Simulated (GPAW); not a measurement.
# ZnSe (Stilleite): converging an optical spectrum

Which mesh, basis and number of bands does the spectrum of ZnSe (Stilleite) need?

Main program and level: GPAW 26.7.0; DFT, PBE, plane-wave PAW (GPAW data sets), scalar-relativistic, RPA, optical limit.

## 1. The starting structure

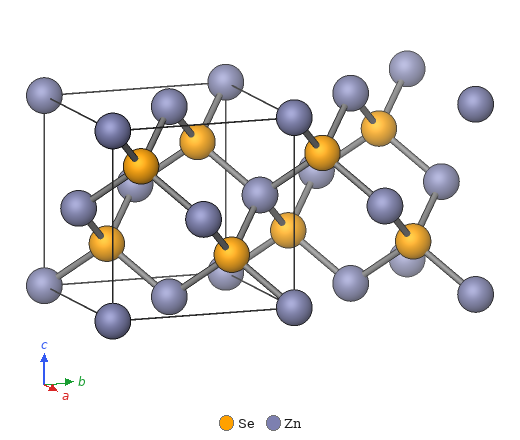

The cell as given, slightly off an axis (selenium orange, zinc blue). 1×2×1 cells are drawn. This picture shows the conventional cell, with its axes. Bonds to atoms that aren't drawn are left out. Some periodic images of atoms are drawn too.

Coordinates:

```cif
data_structure
_symmetry_space_group_name_H-M 'P 1'
_symmetry_Int_Tables_number 1
_cell_length_a 4.0076
_cell_length_b 4.0076
_cell_length_c 4.0076
_cell_angle_alpha 60.000
_cell_angle_beta 60.000
_cell_angle_gamma 60.000
_cell_volume 45.51
loop_
_atom_site_label
_atom_site_type_symbol
_atom_site_fract_x
_atom_site_fract_y
_atom_site_fract_z
_atom_site_occupancy
Se1 Se 0.75000 0.75000 0.75000 1
Zn2 Zn 0.00000 0.00000 0.00000 1
```

## 2. Ground state

First the ground state: is it a metal or has it a gap?

The input, gs.py:

```python
from ase import Atoms
from ase.dft.bandgap import bandgap
from gpaw import GPAW, PW, FermiDirac

atoms = Atoms(['Se', 'Zn'],
              cell=[[0.000000000000, 2.833800000000, 2.833800000000],
                    [2.833800000000, 0.000000000000, 2.833800000000],
                    [2.833800000000, 2.833800000000, 0.000000000000]],
              scaled_positions=[[0.750000000000, 0.750000000000, 0.750000000000],
                                [0.000000000000, 0.000000000000, 0.000000000000]],
              pbc=[True, True, True])
atoms.calc = GPAW(mode=PW(500), xc='PBE', kpts={'size': (7, 7, 7), 'gamma': True},
                  occupations=FermiDirac(0.05), maxiter=150, txt='gs.txt')
print('energy (eV)', atoms.get_potential_energy())
print('Fermi level (eV)', atoms.calc.get_fermi_level())
print('valence electrons', atoms.calc.get_number_of_electrons())
print('gap (eV)', bandgap(atoms.calc, output=None)[0])
print('direct gap (eV)', bandgap(atoms.calc, direct=True, output=None)[0])
atoms.calc.write('gs.gpw')
```

The run is started by

```
$ OMP_NUM_THREADS=1 python gs.py
```

Numbers of over 12 decimals in the logs are rounded to 6 here.

What it wrote:

```text
__  _  _
 | _ |_)|_||  |
 |__||  | ||/\| - 26.7.0

Versions:
  Python: 3.12.14
  ASE:    3.29.0
  Numpy:  2.5.5
  Scipy:  1.18.1
  Libxc:  7.0.0

Input parameters:
  mode=PW(ecut=500.0),
  kpts=MonkhorstPack(size=(7, 7, 7), gamma=True),
  maxiter=150,
  occupations=Occupations(name='fermi-dirac', width=0.05, fixmagmom=False),
  xc=XC(name='PBE')

Diagonalizing LCAO Hamiltonian
Converting LCAO to pw mode

[...]
|          1 |        -2.643 |     2.000 |
|          2 |        -2.643 |     2.000 |
[...]
|         11 |         9.684 |     0.000 |
|         12 |         9.684 |     0.000 |

Gap: 1.298 eV
Transition (v -> c):
  (s=0, k=0, n=8, [0.00, 0.00, 0.00]) -> (s=0, k=0, n=9, [0.00, 0.00, 0.00])
No difference between direct/indirect transitions

--- standard output ---
energy (eV) -6.094547
Fermi level (eV) 4.552242
valence electrons 18.0
gap (eV) 1.297981
direct gap (eV) 1.297981
[key lines of the parts left out:]
Converged in 9 steps
Free energy:      -6.094547
dipole moment: (-7.077853, -7.077853, -7.077853)  # |e|*Ang
```

It took 12 s on 1 thread of Arm Neoverse N1, shared host; peak memory 0.14 GiB.

There is a gap, 1.30 eV on this mesh (points off the mesh can give less), so no carriers' term is needed.

## 3. Bands for the response

At the fixed density, many empty bands are solved on the mesh of the response, since the spectrum sums over them.

The input, nscf.py:

```python
from ase.dft.bandgap import bandgap
from gpaw import GPAW, FermiDirac

calc = GPAW('gs.gpw').fixed_density(kpts={'size': (11, 11, 11), 'gamma': True}, nbands=52, convergence={'bands': 46},
                                    occupations=FermiDirac(0.001), txt='nscf.txt')
print('gap (eV)', bandgap(calc, output=None)[0])
print('direct gap (eV)', bandgap(calc, direct=True, output=None)[0])
print('top band over the Fermi level (eV)', min(calc.get_eigenvalues(kpt=k)[45] for k in range(len(calc.get_ibz_k_points()))) - calc.get_fermi_level())
calc.write('full.gpw', mode='all')
```

The run is started by

```
$ OMP_NUM_THREADS=1 python nscf.py
```

What it wrote:

```text
Diagonalizing LCAO Hamiltonian
Converting LCAO to pw mode
convergence criteria:
- Maximum integral of absolute [eigenst]ate change: 4e-08 eV^2 / valence electron
maximum number of iterations: 150

SCF iterations
|iter     |      energy | eigst |  dens |
|iter:   1||             | +4.05 |       |
|iter:   2||             | +2.87 |       |
|iter:   3||             | +2.10 |       |
[...]
|iter:  13||             | -6.36 |       |
|iter:  14||             | -7.06 |       |
|iter:  15||             | -7.49c|       |
SCF steps: 15
  __  _  _
 | _ |_)|_||  |
 |__||  | ||/\| - 26.7.0

Versions:
  Python: 3.12.14
  ASE:    3.29.0
  Numpy:  2.5.5
  Scipy:  1.18.1
  Libxc:  7.0.0

Input parameters:
  mode=PW(ecut=500.0),
  convergence={'bands': 46},
  gpts=array([21, 21, 21]),
  kpts=MonkhorstPack(size=(11, 11, 11), gamma=True),
  maxiter=150,
  nbands=52,
  occupations=Occupations(name='fermi-dirac', width=0.001, fixmagmom=False),
  parallel={},
  xc=XC(name='PBE')

--- standard output ---
gap (eV) 1.297981
direct gap (eV) 1.297981
top band over the Fermi level (eV) 41.897011
```

The job ended after 2.7 min (1 thread; peak memory 0.21 GiB).

## 4. Dielectric function, RPA

Transitions between filled and empty bands, summed over the zone, give the optical response, so mesh, band count and broadening shape it.

The induced potential is part of this response.

The input, df.py:

```python
from gpaw.response.df import DielectricFunction

df = DielectricFunction('full.gpw', frequencies={'type': 'nonlinear', 'domega0': 0.03, 'omega2': 8},
                        ecut=60,
                        eta=0.15,
                        nbands=46,
                        txt='df.txt')
for direction in ['x']:
    df.get_dielectric_function(xc='RPA', direction=direction, filename=f'df_{direction}.csv')
```

The run is started by

```
$ OMP_NUM_THREADS=1 python df.py
```

What it wrote:

```text
Using integrator: PointIntegrator
NonLinearFrequencyDescriptor(from 0.000 to 60.499 eV, 489 points)
Nonperiodic BCs:  [False False False]
Using integrator: PointIntegrator
NonLinearFrequencyDescriptor(from 0.000 to 60.499 eV, 489 points)
Nonperiodic BCs:  [False False False]

Calculating chi0 body with:
    Ground state adapter containing:
    Number of spins: 1
    Number of kpoints: 1331
    Number of irreducible kpoints: 56
    Number of completely occupied states: 9
    Number of partially occupied states: 9

    Linear response parametrization:
    q_c: [0.0, 0.0, 0.0]
[...]
Calculating chi0 optical extensions with:
    Ground state adapter containing:
    Number of spins: 1
    Number of kpoints: 1331
    Number of irreducible kpoints: 56
    Number of completely occupied states: 9
    Number of partially occupied states: 9

    Linear response parametrization:
    Number of frequency points: 489
    Planewave cutoff: 60.0
    Number of bands: 46
    Number of planewaves: 59
    Broadening (eta): 0.15
Integrating chi0 head and wings.

Symmetries of q_c:
    Direct symmetries (Uq -> q): 24
    Indirect symmetries (TUq -> q): 24
In total 48 allowed symmetries.

56 groups of equivalent kpoints. 95.792637% reduction.

Integral kind: spectral function wings
```

It took 20 s on 1 thread; peak memory 0.3 GiB.

The Im ε, E ∥ x has structure finer than the step of the table below, so its rows give means over 1 eV, whole bins alone (the curve runs from 0 to 15.0 eV). Peaks (eV: height): 3.4: 6.74, 4.0: 7.69, 5.4: 10.8, 7.6: 6.28.

Sum at mesh points, not converged in k; values under the direct gap are tails of Lorentzian lines. Table of Im ε, E ∥ x by photon energy; means over each step:

```tsv
photon energy (eV)	Im ε, E ∥ x
1	0.512
2	1.36
3	3.54
4	5.77
5	7.63
6	8.53
7	5.24
8	4.70
9	2.89
10	2.15
11	1.62
12	1.36
13	0.965
14	0.714
```

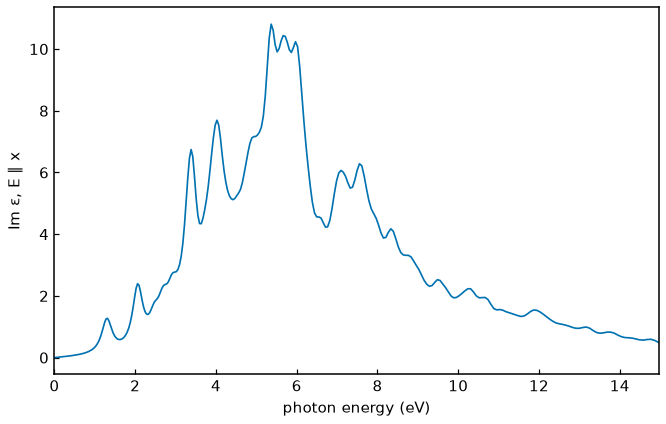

Im ε, E ∥ x, plotted against photon energy.

## 5. K-mesh of the sum at mesh points

A plain sum over mesh points converges slowly, because sharp features of the joint density of states are sampled at few places.

df.py: that of step 4 with these lines changed.

```diff
@@ -5,3 +5,3 @@
                         eta=0.15,
-                        nbands=46,
+                        nbands=33,
                         txt='df.txt')
```

Each run of this series follows a band step on its own mesh, and only the first axis is run.

```tsv
k-mesh of the sum at mesh points	electronic dielectric constant ε∞, mean over x, y and z (by symmetry where fewer were run)	against the last (%)	curve against the last (%)	time	memory (GiB)
4×4×4	13.21	+91.49	82.3	43 s	0.29
6×6×6	8.406	+21.86	34.6	74 s	0.29
7×7×7	7.674	+11.24	29.6	92 s	0.29
11×11×11	6.898	+0.00	0.0	3 min	0.3
```

The curve's departure is the area between Im ε of a run and of the last, over the area under the last, as far as both reach. Times are for 1 thread of Arm Neoverse N1, shared host, the bands' step included.

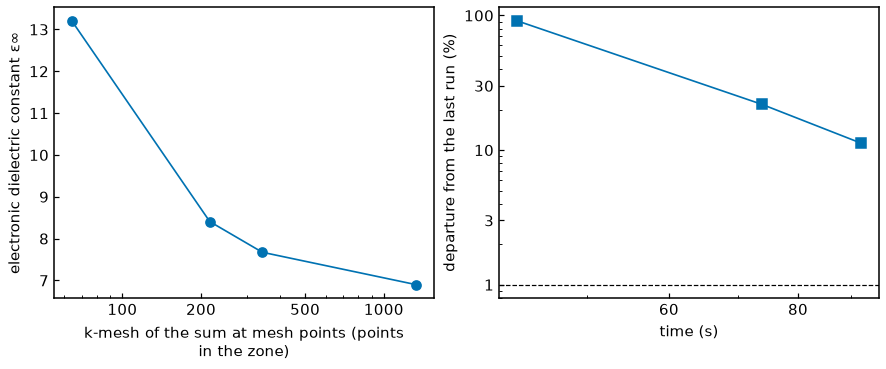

The result against the k-mesh of the sum at mesh points, and its departure from the last run against time; the dashed line marks 1 %.

The Im ε has structure finer than the step of the table below, so its rows give means over 0.5 eV, whole bins alone (the curve runs from 0 to 15.0 eV). Peaks (eV: height): 4×4×4 1.31: 22.5, 3.30: 25.4, 5.37: 31.2, 6.99: 6.81; 7×7×7 1.31: 4.34, 2.62: 5.60, 3.43: 9.03, 4.61: 10.9, 5.37: 14.0, 6.07: 7.40, 7.15: 8.43; 11×11×11 3.38: 6.74, 4.02: 7.69, 5.37: 10.8, 7.55: 6.28.

The runs together. Im ε against photon energy; means over each step:

```tsv
photon energy (eV)	4×4×4	7×7×7	11×11×11
0.5	0.743	0.177	0.0831
1.0	6.61	1.37	0.449
1.5	11.2	2.22	0.832
2.0	1.62	0.765	1.63
2.5	1.64	3.48	1.84
3.0	9.69	3.17	3.00
3.5	15.9	7.22	5.34
4.0	2.56	3.23	6.60
4.5	2.33	8.55	5.44
5.0	12.1	6.62	7.33
5.5	21.4	10.6	10.2
6.0	5.33	6.38	9.29
6.5	2.16	5.19	4.87
7.0	5.59	7.65	5.42
7.5	3.86	5.33	5.82
8.0	3.21	4.32	4.42
8.5	3.45	3.59	3.70
9.0	1.89	3.23	2.88
9.5	2.00	1.88	2.38
10.0	2.98	1.84	2.05
10.5	2.28	2.03	2.02
11.0	3.65	2.00	1.58
11.5	1.74	1.46	1.39
12.0	1.17	1.22	1.45
12.5	0.842	1.13	1.11
13.0	0.614	1.06	0.971
13.5	0.848	0.838	0.835
14.0	0.874	0.709	0.717
14.5	0.506	0.560	0.595
```

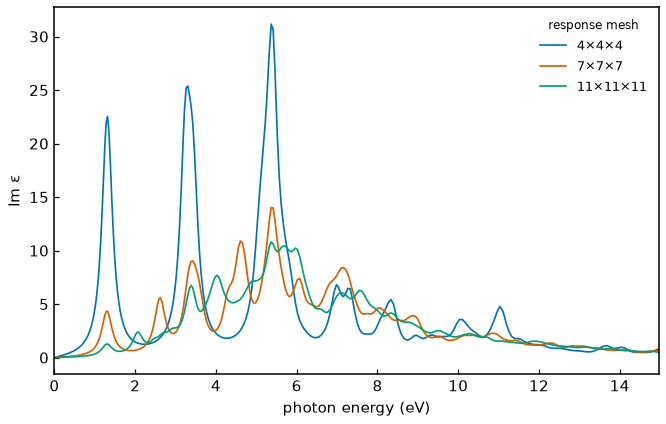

Im ε, plotted against photon energy.

The last two runs still differ by 11.2 %, so the k-mesh of the sum at mesh points isn't converged to 1 % within this series. The curve still moves by 30 % between the last two runs.

## 6. Number of bands

Each empty band adds transitions at higher energy and a little to the static response.

df.py: that of step 5 with these lines changed.

```diff
@@ -5,3 +5,3 @@
                         eta=0.15,
-                        nbands=33,
+                        nbands=12,
                         txt='df.txt')
```

The other runs of the series differ from it in this setting alone.

```tsv
number of bands	electronic dielectric constant ε∞, mean over x, y and z (by symmetry where fewer were run)	against the last (%)	time	memory (GiB)
12 bands	6.593	-4.43	2.8 min	0.27
15 bands	6.811	-1.27	2.8 min	0.28
20 bands	6.848	-0.73	2.8 min	0.28
31 bands	6.882	-0.24	2.9 min	0.29
46 bands	6.898	+0.00	3 min	0.3
```

Times are for 1 thread of Arm Neoverse N1, shared host, the bands' step included.

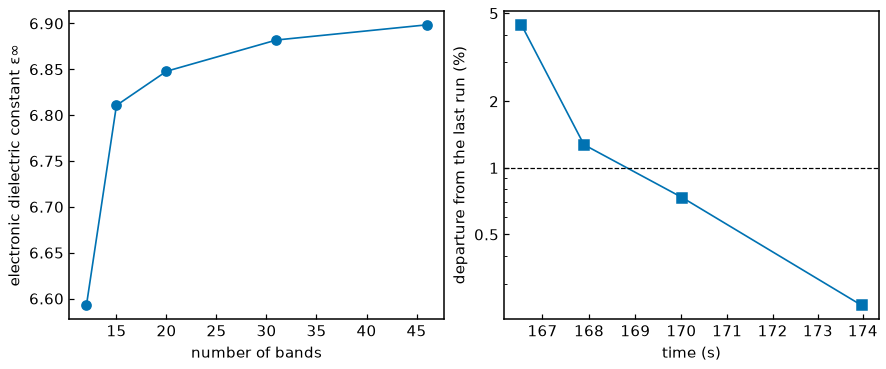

The result against the number of bands, and its departure from the last run against time; the dashed line marks 1 %.

The Im ε has structure finer than the step of the table below, so its rows give means over 0.5 eV, whole bins alone (the curve runs from 0 to 4.61 eV). Peaks (eV: height): 12 bands 2.06: 2.37, 3.38: 6.66, 4.02: 7.60; 20 bands 2.06: 2.39, 3.38: 6.71, 4.02: 7.64; 46 bands 2.06: 2.39, 3.38: 6.74, 4.02: 7.69.

The runs together. Im ε against photon energy; means over each step:

```tsv
photon energy (eV)	12 bands	20 bands	46 bands
0.5	0.0821	0.0827	0.0831
1.0	0.445	0.448	0.449
1.5	0.825	0.830	0.832
2.0	1.61	1.62	1.63
2.5	1.82	1.83	1.84
3.0	2.96	2.98	3.00
3.5	5.27	5.31	5.34
4.0	6.52	6.56	6.60
```

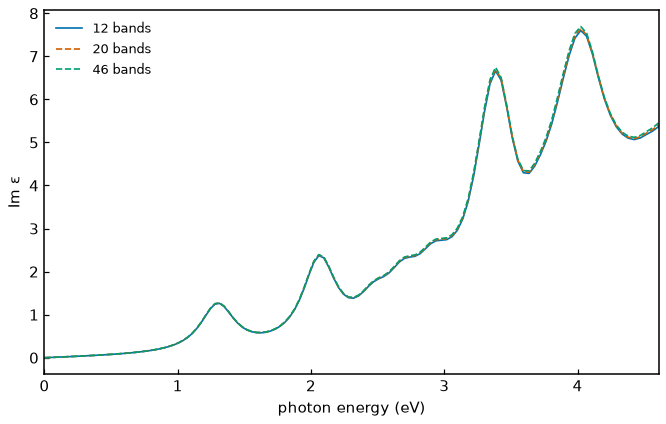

Im ε against photon energy.

From 20 bands on, the result stays within 1 % of the last run, at 95 % of its time.

## 7. Local-field cutoff

This series holds local fields. The dielectric matrix grows with this cutoff, and its cost grows faster.

The input, df.py:

```python
from gpaw.response.df import DielectricFunction

df = DielectricFunction('full.gpw', frequencies={'type': 'nonlinear', 'domega0': 0.03, 'omega2': 8},
                        ecut=10,
                        eta=0.15,
                        nbands=46,
                        txt='df.txt')
for direction in ['x']:
    df.get_dielectric_function(xc='RPA', direction=direction, filename=f'df_{direction}.csv')
```

The other runs of the series differ from it in this setting alone.

```tsv
local-field cutoff	electronic dielectric constant ε∞, mean over x, y and z (by symmetry where fewer were run)	against the last (%)	curve against the last (%)	time	memory (GiB)
10 eV	7.711	+12.18	17.0	3 min	0.22
20 eV	7.047	+2.52	4.2	3 min	0.23
40 eV	6.995	+1.77	2.5	3 min	0.24
60 eV	6.898	+0.36	0.5	3 min	0.3
100 eV	6.88	+0.10	0.1	3.1 min	0.51
150 eV	6.874	+0.00	0.0	3.2 min	0.94
```

Times are for 1 thread of Arm Neoverse N1, shared host, the bands' step included.

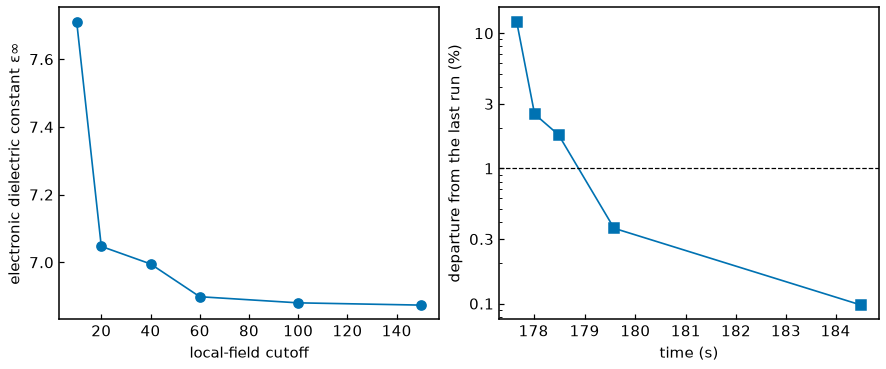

The result against the local-field cutoff, and its departure from the last run against time; the dashed line marks 1 %.

The Im ε has structure finer than the step of the table below, so its rows give means over 0.5 eV, whole bins alone (the curve runs from 0 to 15.0 eV). Peaks (eV: height): 10 eV 3.38: 7.37, 4.02: 8.58, 5.37: 14.1, 7.04: 8.66; 60 eV 3.38: 6.74, 4.02: 7.69, 5.37: 10.8, 7.55: 6.28; 150 eV 3.38: 6.67, 4.02: 7.61, 5.37: 10.8, 7.55: 6.30.

The runs together. Table of Im ε by photon energy; means over each step:

```tsv
photon energy (eV)	10 eV	60 eV	150 eV
0.5	0.0885	0.0831	0.0825
1.0	0.461	0.449	0.447
1.5	0.854	0.832	0.827
2.0	1.69	1.63	1.62
2.5	1.96	1.84	1.82
3.0	3.32	3.00	2.97
3.5	5.90	5.34	5.28
4.0	7.39	6.60	6.53
4.5	6.29	5.44	5.39
5.0	9.36	7.33	7.28
5.5	13.1	10.2	10.2
6.0	10.7	9.29	9.32
6.5	6.05	4.87	4.89
7.0	7.80	5.42	5.43
7.5	7.09	5.82	5.84
8.0	4.84	4.42	4.43
8.5	3.85	3.70	3.71
9.0	2.81	2.88	2.89
9.5	2.47	2.38	2.39
10.0	2.21	2.05	2.05
10.5	1.90	2.02	2.02
11.0	1.45	1.58	1.58
11.5	1.34	1.39	1.39
12.0	1.28	1.45	1.45
12.5	0.937	1.11	1.11
13.0	0.872	0.971	0.971
13.5	0.757	0.835	0.836
14.0	0.640	0.717	0.718
14.5	0.555	0.595	0.596
```

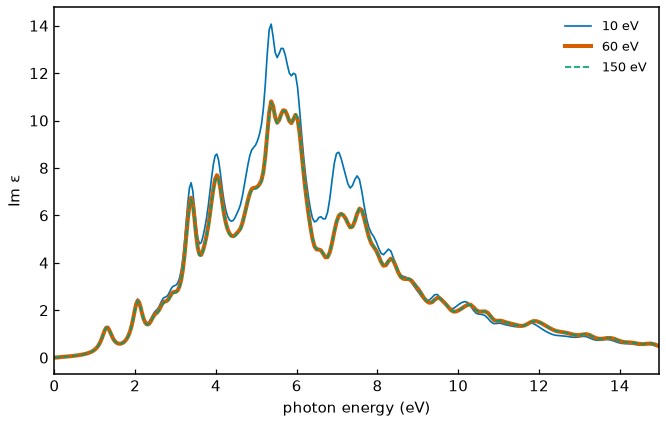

Im ε, plotted against photon energy.

From 60 eV on, the result stays within 1 % of the last run, at 92 % of its time. The whole curve is within 5 % from 20 eV on. The first run holds no local fields at all, since the cutoff lies under the shortest reciprocal vector.

## 8. Results

* k-mesh of the sum at mesh points: not converged (6.898, 3 min)
* number of bands: 20 bands (6.848, 2.8 min)
* local-field cutoff: 60 eV (6.898, 3 min)

In words: Settings that hold the static response within 1 %: local-field cutoff: 60 eV; number of bands: 20 bands. Not converged here: k-mesh of the sum at mesh points. The static response is most sensitive to the k-mesh of the sum at mesh points, where the cheapest run is off by 91.5 %. For the whole curve within 5 %: local-field cutoff: 20 eV. Converging each setting alone doesn't prove that they hold together. Convergence concerns the numerics only. Excitons and phonon-assisted transitions are missing; PBE gaps are as a rule too small, which pulls the onset down and ε∞ up. In this version of GPAW the matrix elements of the optical limit are incomplete, which can lower ε − 1 by up to a tenth where first-row anions or d states rule, and shift it by more in d metals. In the base run the sum runs over mesh points 0.17 Å⁻¹ apart with no interpolation, so peaks are partly noise of the mesh; over so small a direct gap single mesh points weigh heavily, so ε∞, n and their changes from run to run can be far off.

[Machine, clock and banner lines and Python warnings are left out of the logs.]

[Logs are printed without paths, hosts, clocks, repeated set-up lines and the standing remarks that a program may print on its own settings, such as how far it seeks lower states.]

[Hosts, paths, dates, database ids (printed as entryN), source tags and the programs' standing remarks are cut or masked in the printed files.]
